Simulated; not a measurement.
# CdF₂: Seebeck coefficient of holes and electrons

CdF₂ (space group Fm3̄m, No. 225), a = 5.297 Å. The bands were computed in the unnamed code with r²SCAN on 16 × 16 × 16 k-points. The Boltzmann equation is solved for rigid bands with a constant relaxation time τ. The cell was relaxed with LDA.

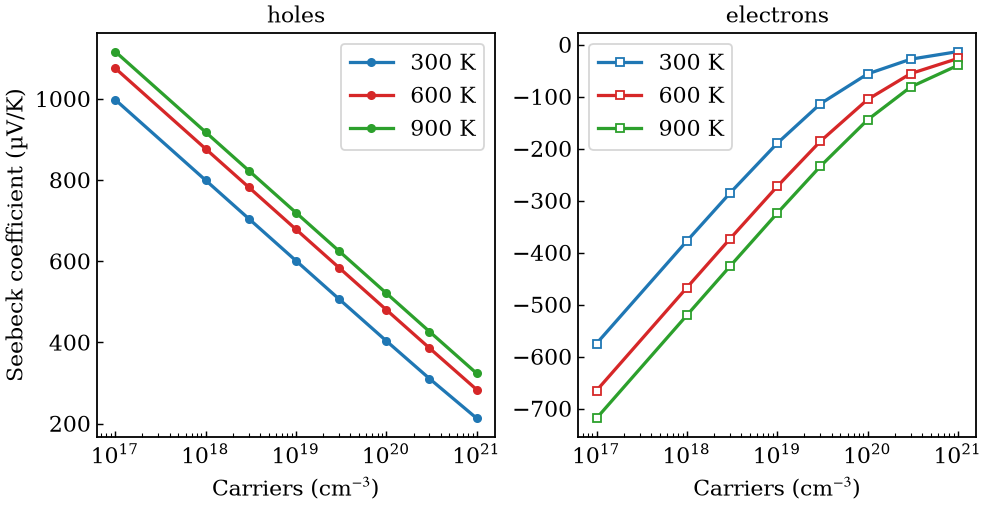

## Questions

1. Which carriers give the larger |S| at 300 K and 10²⁰ cm⁻³?
2. What is S of holes at 10¹⁹ cm⁻³ and 300 K?
3. What does heating to 900 K do to it?
4. Why does |S| fall with doping?

## Answers

1. Holes: 404 µV/K against 56 µV/K.
2. About 601 µV/K.
3. |S| rises to 720 µV/K.
4. More carriers bring the Fermi level closer to the band of the holes or into it, so that each carries less energy relative to the Fermi level.

The bands have no spin–orbit coupling, which in a crystal with Cd shifts and splits the band edges somewhat.

Measured cost of this study's runs, whether or not they are used above (unnamed code, r2SCAN, CdF2, 3 atoms, k-mesh 8×8×8, cutoff 500 eV), all on 2 threads of Arm Neoverse V2, shared host:

| run | dense mesh | wall time |
| --- | --- | --- |
| SCF | – | 1.8 s |
| SCF, dense-mesh levels and bands, from a saved state | 16×16×16 | 4.8 s |
| SCF and states at listed k-points, from a saved state | – | 3.4 s |
